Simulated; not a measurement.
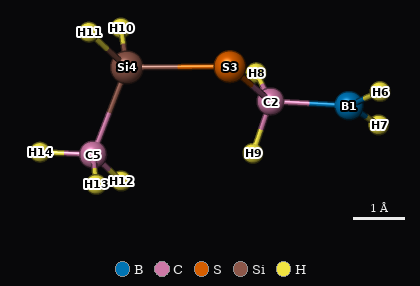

*The input geometry (ball-and-stick view, seen at a tilt; atoms are numbered from 1 in the order of the input).*

# Molecular dynamics of C2H9BSSi (part 1 of 2)

The run: molecular dynamics of C2H9BSSi, SMILES BCS[SiH2]C. Method and program: RKS revPBE-d4/def2-SVP.

The geometry comes from this level: PBE0-D4/def2-TZVP. Figures and captions count atoms from 1; the log counts them from 0 in places.

What the program printed:
```
Functional definition: revPBE
  name "revPBE"
  cite "Zhang & Yang, Phys. Rev. Lett. 80, 890 (1998) doi:10.1103/PhysRevLett.80.890"
  cite "Perdew, Burke & Ernzerhof, Phys. Rev. Lett. 77, 3865 (1996) doi:10.1103/PhysRevLett.77.3865"
  parameter kappa = 1.245
  parameter beta = 0.06672455060314922
  exchange = pbe_x(kappa = kappa, mu = beta*pi^2/3)
  correlation = pbe_c(beta = beta)
1393 factors; their error is unknown
mean field evaluation 1: about -21586.7379 eV, gradient 6.5e1 eV
mean field evaluation 2: about -21571.8052 eV, gradient 9.3e1 eV
mean field evaluation 4: about -21597.5506 eV, gradient 4.9e0 eV
mean field evaluation 8: about -21597.6213 eV, gradient 3.6e-1 eV
mean field evaluation 16: about -21597.5465 eV, gradient 1.3e-3 eV
mean field -21597.54647878 eV, -793.6951937523 hartree, gradient 2.0e-5 eV, S^2 0.000000; 0 other end points of the search recorded, 0 dependent functions left out
the calculation of the forces begins
reference -21597.54653120 eV, -793.6951956788 hartree; 28, 28 occupied and 95, 95 virtual orbitals, 1393 factors
md step     0: t =     0.00 fs  T =   928.6 K  F+E_penalty+E_count = -21598.48683513 eV  E_kin = 1.680380 eV  (30 SCF iters)
these checks for a lower state are left out or cut short: starts, cluster_reference, orbital_swaps, neighbouring_geometries, increment
1393 factors; their error is unknown
mean field -21597.46177753 eV, -793.6920810388 hartree, gradient 2.4e-5 eV, S^2 0.000000; 0 other end points of the search recorded, 0 dependent functions left out
the calculation of the forces begins
reference -21597.46182987 eV, -793.6920829622 hartree; 28, 28 occupied and 95, 95 virtual orbitals, 1393 factors
md step     1: t =     0.50 fs  T =   885.4 K  F+E_penalty+E_count = -21598.40261260 eV  E_kin = 1.602173 eV  (29 SCF iters, 3 dispersion substeps)
[... from here on the SCF iterations and repeated set-up lines of each step are left out, up to the last step ...]
md step     2: t =     1.00 fs  T =   768.1 K  F+E_penalty+E_count = -21598.25878011 eV  E_kin = 1.390011 eV  (29 SCF iters, 3 dispersion substeps)
md step     3: t =     1.50 fs  T =   671.5 K  F+E_penalty+E_count = -21598.09974358 eV  E_kin = 1.215256 eV  (28 SCF iters, 3 dispersion substeps)
md step     4: t =     2.00 fs  T =   633.5 K  F+E_penalty+E_count = -21597.96516302 eV  E_kin = 1.146367 eV  (30 SCF iters, 3 dispersion substeps)
md step     5: t =     2.50 fs  T =   614.3 K  F+E_penalty+E_count = -21597.88360920 eV  E_kin = 1.111603 eV  (29 SCF iters, 3 dispersion substeps)
md step     6: t =     3.00 fs  T =   596.9 K  F+E_penalty+E_count = -21597.86037755 eV  E_kin = 1.080144 eV  (30 SCF iters, 3 dispersion substeps)
md step     7: t =     3.50 fs  T =   564.0 K  F+E_penalty+E_count = -21597.87648195 eV  E_kin = 1.020648 eV  (30 SCF iters, 3 dispersion substeps)
md step     8: t =     4.00 fs  T =   549.1 K  F+E_penalty+E_count = -21597.89913948 eV  E_kin = 0.993752 eV  (30 SCF iters, 3 dispersion substeps)
md step     9: t =     4.50 fs  T =   545.5 K  F+E_penalty+E_count = -21597.90550797 eV  E_kin = 0.987132 eV  (29 SCF iters, 3 dispersion substeps)
md step    10: t =     5.00 fs  T =   559.2 K  F+E_penalty+E_count = -21597.88376479 eV  E_kin = 1.012027 eV  (29 SCF iters, 3 dispersion substeps)
md step    11: t =     5.50 fs  T =   519.2 K  F+E_penalty+E_count = -21597.83035217 eV  E_kin = 0.939608 eV  (30 SCF iters, 3 dispersion substeps)
md step    12: t =     6.00 fs  T =   469.8 K  F+E_penalty+E_count = -21597.75850607 eV  E_kin = 0.850231 eV  (30 SCF iters, 3 dispersion substeps)
md step    13: t =     6.50 fs  T =   444.8 K  F+E_penalty+E_count = -21597.68366574 eV  E_kin = 0.804940 eV  (31 SCF iters, 3 dispersion substeps)
md step    14: t =     7.00 fs  T =   404.8 K  F+E_penalty+E_count = -21597.60818796 eV  E_kin = 0.732500 eV  (31 SCF iters, 3 dispersion substeps)
md step    15: t =     7.50 fs  T =   405.1 K  F+E_penalty+E_count = -21597.54469865 eV  E_kin = 0.733074 eV  (31 SCF iters, 3 dispersion substeps)
md step    16: t =     8.00 fs  T =   383.7 K  F+E_penalty+E_count = -21597.50256898 eV  E_kin = 0.694343 eV  (31 SCF iters, 3 dispersion substeps)
md step    17: t =     8.50 fs  T =   376.5 K  F+E_penalty+E_count = -21597.48361869 eV  E_kin = 0.681382 eV  (31 SCF iters, 3 dispersion substeps)
md step    18: t =     9.00 fs  T =   392.0 K  F+E_penalty+E_count = -21597.49594202 eV  E_kin = 0.709382 eV  (31 SCF iters, 3 dispersion substeps)
md step    19: t =     9.50 fs  T =   391.7 K  F+E_penalty+E_count = -21597.53012583 eV  E_kin = 0.708903 eV  (30 SCF iters, 3 dispersion substeps)
md step    20: t =    10.00 fs  T =   386.3 K  F+E_penalty+E_count = -21597.57770619 eV  E_kin = 0.699031 eV  (31 SCF iters, 3 dispersion substeps)
md step    21: t =    10.50 fs  T =   390.5 K  F+E_penalty+E_count = -21597.62986041 eV  E_kin = 0.706719 eV  (31 SCF iters, 3 dispersion substeps)
md step    22: t =    11.00 fs  T =   434.5 K  F+E_penalty+E_count = -21597.67500357 eV  E_kin = 0.786265 eV  (31 SCF iters, 3 dispersion substeps)
md step    23: t =    11.50 fs  T =   473.1 K  F+E_penalty+E_count = -21597.71225676 eV  E_kin = 0.856186 eV  (31 SCF iters, 3 dispersion substeps)
md step    24: t =    12.00 fs  T =   527.6 K  F+E_penalty+E_count = -21597.73900358 eV  E_kin = 0.954736 eV  (31 SCF iters, 3 dispersion substeps)
md step    25: t =    12.50 fs  T =   508.5 K  F+E_penalty+E_count = -21597.74918542 eV  E_kin = 0.920193 eV  (29 SCF iters, 3 dispersion substeps)
md step    26: t =    13.00 fs  T =   514.6 K  F+E_penalty+E_count = -21597.75049200 eV  E_kin = 0.931238 eV  (29 SCF iters, 3 dispersion substeps)
md step    27: t =    13.50 fs  T =   517.1 K  F+E_penalty+E_count = -21597.76207599 eV  E_kin = 0.935813 eV  (29 SCF iters, 3 dispersion substeps)
md step    28: t =    14.00 fs  T =   512.6 K  F+E_penalty+E_count = -21597.79863982 eV  E_kin = 0.927666 eV  (30 SCF iters, 3 dispersion substeps)
md step    29: t =    14.50 fs  T =   549.0 K  F+E_penalty+E_count = -21597.85487997 eV  E_kin = 0.993486 eV  (31 SCF iters, 3 dispersion substeps)
md step    30: t =    15.00 fs  T =   585.1 K  F+E_penalty+E_count = -21597.90628104 eV  E_kin = 1.058865 eV  (31 SCF iters, 3 dispersion substeps)
md step    31: t =    15.50 fs  T =   615.5 K  F+E_penalty+E_count = -21597.93864703 eV  E_kin = 1.113789 eV  (31 SCF iters, 3 dispersion substeps)
md step    32: t =    16.00 fs  T =   624.0 K  F+E_penalty+E_count = -21597.93538850 eV  E_kin = 1.129237 eV  (30 SCF iters, 3 dispersion substeps)
md step    33: t =    16.50 fs  T =   584.2 K  F+E_penalty+E_count = -21597.88823032 eV  E_kin = 1.057275 eV  (31 SCF iters, 3 dispersion substeps)
md step    34: t =    17.00 fs  T =   542.7 K  F+E_penalty+E_count = -21597.79903687 eV  E_kin = 0.982010 eV  (31 SCF iters, 3 dispersion substeps)
md step    35: t =    17.50 fs  T =   491.1 K  F+E_penalty+E_count = -21597.68620363 eV  E_kin = 0.888730 eV  (31 SCF iters, 3 dispersion substeps)
md step    36: t =    18.00 fs  T =   411.3 K  F+E_penalty+E_count = -21597.58878352 eV  E_kin = 0.744384 eV  (31 SCF iters, 3 dispersion substeps)
md step    37: t =    18.50 fs  T =   393.6 K  F+E_penalty+E_count = -21597.53509703 eV  E_kin = 0.712342 eV  (31 SCF iters, 3 dispersion substeps)
md step    38: t =    19.00 fs  T =   386.6 K  F+E_penalty+E_count = -21597.53471358 eV  E_kin = 0.699660 eV  (31 SCF iters, 3 dispersion substeps)
md step    39: t =    19.50 fs  T =   444.0 K  F+E_penalty+E_count = -21597.58238494 eV  E_kin = 0.803567 eV  (30 SCF iters, 3 dispersion substeps)
md step    40: t =    20.00 fs  T =   464.6 K  F+E_penalty+E_count = -21597.67320987 eV  E_kin = 0.840827 eV  (31 SCF iters, 3 dispersion substeps)
md step    41: t =    20.50 fs  T =   524.7 K  F+E_penalty+E_count = -21597.79933474 eV  E_kin = 0.949577 eV  (31 SCF iters, 3 dispersion substeps)
md step    42: t =    21.00 fs  T =   561.3 K  F+E_penalty+E_count = -21597.92941482 eV  E_kin = 1.015718 eV  (31 SCF iters, 3 dispersion substeps)
md step    43: t =    21.50 fs  T =   627.0 K  F+E_penalty+E_count = -21598.03799125 eV  E_kin = 1.134666 eV  (31 SCF iters, 3 dispersion substeps)
md step    44: t =    22.00 fs  T =   671.6 K  F+E_penalty+E_count = -21598.10595894 eV  E_kin = 1.215279 eV  (30 SCF iters, 3 dispersion substeps)
md step    45: t =    22.50 fs  T =   705.4 K  F+E_penalty+E_count = -21598.11610634 eV  E_kin = 1.276456 eV  (30 SCF iters, 3 dispersion substeps)
md step    46: t =    23.00 fs  T =   677.4 K  F+E_penalty+E_count = -21598.06198518 eV  E_kin = 1.225823 eV  (31 SCF iters, 3 dispersion substeps)
md step    47: t =    23.50 fs  T =   678.3 K  F+E_penalty+E_count = -21597.95620616 eV  E_kin = 1.227491 eV  (31 SCF iters, 3 dispersion substeps)
md step    48: t =    24.00 fs  T =   611.1 K  F+E_penalty+E_count = -21597.82481970 eV  E_kin = 1.105831 eV  (31 SCF iters, 3 dispersion substeps)
md step    49: t =    24.50 fs  T =   544.6 K  F+E_penalty+E_count = -21597.71141944 eV  E_kin = 0.985524 eV  (31 SCF iters, 3 dispersion substeps)
these checks for a lower state are left out or cut short: starts, cluster_reference, orbital_swaps, neighbouring_geometries, increment
1393 factors; their error is unknown
mean field -21596.72909394 eV, -793.6651554135 hartree, gradient 7.7e-6 eV, S^2 0.000000; 0 other end points of the search recorded, 0 dependent functions left out
the calculation of the forces begins
reference -21596.72914648 eV, -793.6651573444 hartree; 28, 28 occupied and 95, 95 virtual orbitals, 1393 factors
1393 factors; their error is unknown
mean field evaluation 416: about -21566.6267 eV, gradient 9.9e1 eV
mean field -21596.72909394 eV, -793.6651554135 hartree, gradient 8.7e-6 eV, S^2 0.000000; 1 other end points of the search recorded, 0 dependent functions left out
the calculation of the forces begins
reference -21596.72914648 eV, -793.6651573444 hartree; 28, 28 occupied and 95, 95 virtual orbitals, 1393 factors
md step    50: t =    25.00 fs  T =   490.5 K  F+E_penalty+E_count = -21597.65496881 eV  E_kin = 0.887675 eV  (29 SCF iters, 3 dispersion substeps)
```

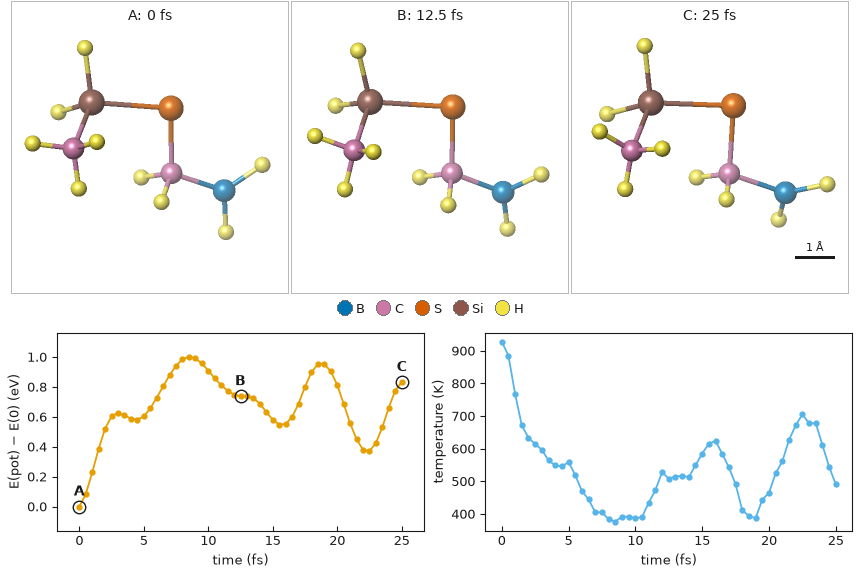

*Frames of the molecular dynamics (ball-and-stick, seen at a tilt) above the curves, on which the letters mark them.*

The trajectory kept here has 51 frames over 25 fs. The temperature starts at 929 K, ranges from 377 to 929 K and averages 548 K over the second half. The potential energy ends 0.832 eV above its first value. After an unweighted best fit of the last frame on the first, the root-mean-square displacement is 0.29 Å, and H6 has moved furthest (0.58 Å).

```
Total energy: -21597.65502135 eV, -793.6991826182 hartree
Atom 0 at    -0.380445     2.322729     1.876222 Å, force    -0.188188    -2.003862    -1.519874 eV/Å
Atom 1 at    -0.433245     1.161854     0.732450 Å, force     1.480866    -0.020502     3.967574 eV/Å
Atom 2 at    -0.147129    -0.529951     1.497513 Å, force    -0.218883    -0.180758    -1.291339 eV/Å
Atom 3 at    -0.275080    -1.614860    -0.440778 Å, force    -1.099251    -0.661590    -0.173654 eV/Å
Atom 4 at     1.061810    -1.161711    -1.698616 Å, force    -1.434525    -2.162236     0.409595 eV/Å
Atom 5 at     0.326618     2.403661     2.825273 Å, force     0.482070    -0.263381     0.395656 eV/Å
Atom 6 at    -1.119106     3.143400     1.582938 Å, force    -1.150632     1.873453    -0.106510 eV/Å
Atom 7 at    -1.247335     1.121950     0.080936 Å, force    -1.986127     0.222251    -1.321637 eV/Å
Atom 8 at     0.453172     1.440595     0.199045 Å, force     1.357913     0.268870    -1.090551 eV/Å
Atom 9 at    -1.640173    -1.421983    -1.323996 Å, force     0.915468    -0.141830     1.186683 eV/Å
Atom 10 at    -0.109339    -3.125243    -0.017238 Å, force    -0.147633     0.930554    -0.315312 eV/Å
Atom 11 at     0.922278    -0.268610    -2.243355 Å, force    -0.341943     1.395779    -1.108278 eV/Å
Atom 12 at     1.927963    -1.121039    -1.129467 Å, force     2.579132     0.454341     1.417056 eV/Å
Atom 13 at     1.203893    -2.082288    -2.303907 Å, force    -0.248265     0.288911    -0.449409 eV/Å
Dipole moment:     0.150256     0.226388    -0.299867 e Å
```

Trajectory as extended XYZ (Å, eV, eV/Å), 15 of the 51 frames kept, from step=0 to step=50:
```
14
Properties=species:S:1:pos:R:3:forces:R:3 step=0 time_fs=0.0 energy=-21598.48683 temperature=928.6
B    -0.5611    2.2682    1.8003    0.0024  -0.0893  -0.0918
C    -0.4863    1.1300    0.7472    0.0198  -0.0189   0.2539
S    -0.0746   -0.5086    1.4183    0.1781  -0.2676   0.6317
Si   -0.1943   -1.6795   -0.3582   -0.1039  -0.1123  -0.0384
C     1.1057   -1.2292   -1.6217   -0.0981  -0.0335   0.0941
H    -0.2796    2.1024    2.9495    0.1197  -0.0600   0.4926
H    -0.8974    3.3543    1.4239   -0.1429   0.4658  -0.1541
H    -1.4321    1.0956    0.1909   -0.4740   0.0395  -0.3221
H     0.2640    1.4485    0.0083    0.3404   0.2110  -0.3972
H    -1.5453   -1.5085   -0.9651   -0.3055   0.0266  -0.1546
H    -0.0296   -3.0854    0.0943    0.0383  -0.3084   0.0980
H     0.9981   -0.1924   -1.9487   -0.0527   0.5308  -0.1677
H     2.1074   -1.3563   -1.2063    0.5188  -0.0620   0.2154
H     1.0121   -1.8683   -2.5041   -0.0405  -0.3218  -0.4598
14
Properties=species:S:1:pos:R:3:forces:R:3 step=4 time_fs=2.0 energy=-21597.96516 temperature=633.5
B    -0.5571    2.2551    1.7858    0.1238   1.5521   0.9048
C    -0.4789    1.1284    0.7621   -0.5179  -0.7271   1.4038
S    -0.0776   -0.5119    1.4272    0.1960  -0.2984   0.4373
Si   -0.2080   -1.6798   -0.3710    1.7506   0.3516   0.6029
C     1.1233   -1.2119   -1.6191   -2.3852   0.1684   0.6121
H    -0.1631    2.0610    2.9380   -0.2271   0.2289  -0.2153
H    -0.9208    3.4278    1.4262    0.2449  -1.0904   0.2908
H    -1.3858    1.1379    0.2040   -1.6250  -0.1850  -0.9116
H     0.2087    1.4939    0.0538    1.8309   0.6367  -1.5931
H    -1.5185   -1.5235   -0.8886   -1.5984   0.2173  -0.8691
H     0.0135   -3.0652    0.0196    0.0311  -0.8675   0.3579
H     0.9345   -0.2204   -1.9781    0.0534   1.2099  -0.5201
H     2.1064   -1.3583   -1.3326    2.6745   0.0192   1.3970
H     1.0427   -1.8919   -2.4199   -0.5515  -1.2156  -1.8972
14
Properties=species:S:1:pos:R:3:forces:R:3 step=7 time_fs=3.5 energy=-21597.87648 temperature=564.0
B    -0.5550    2.2505    1.7763    0.3513   2.1532   1.6545
C    -0.4730    1.1275    0.7778   -0.9436  -0.7344   0.0216
S    -0.0810   -0.5155    1.4346    0.2078  -0.3059   0.3184
Si   -0.2180   -1.6805   -0.3792    2.3836   0.3059   0.8518
C     1.1328   -1.1991   -1.6177   -1.5164  -0.4665   0.1420
H    -0.0897    2.0367    2.9249   -0.4605   0.4158  -0.5379
H    -0.9384    3.4583    1.4341    0.3677  -1.5723   0.3732
H    -1.3899    1.1648    0.1948   -0.9604  -0.3013  -0.4993
H     0.2046    1.5393    0.0561    1.4526   0.3269  -1.0784
H    -1.5362   -1.5277   -0.8493   -1.7729   0.2546  -1.0188
H     0.0423   -3.0787   -0.0357   -0.0432  -0.7426   0.3841
H     0.8960   -0.2246   -2.0172    0.2173   0.9084  -0.4962
H     2.1658   -1.3608   -1.4076    1.3679   0.3856   1.1754
H     1.0508   -1.9336   -2.4019   -0.6510  -0.6273  -1.2903
```

Time and hardware: the run behind this (14 atoms in its input) took 80 s of wall time on 4 threads of Intel Xeon Platinum 8375C. Launch command: `dft run in.yaml --threads 4 --pin off --events-out ev --progress --plain --max-ram 10444MiB`. The host was shared, and the program was a development build.
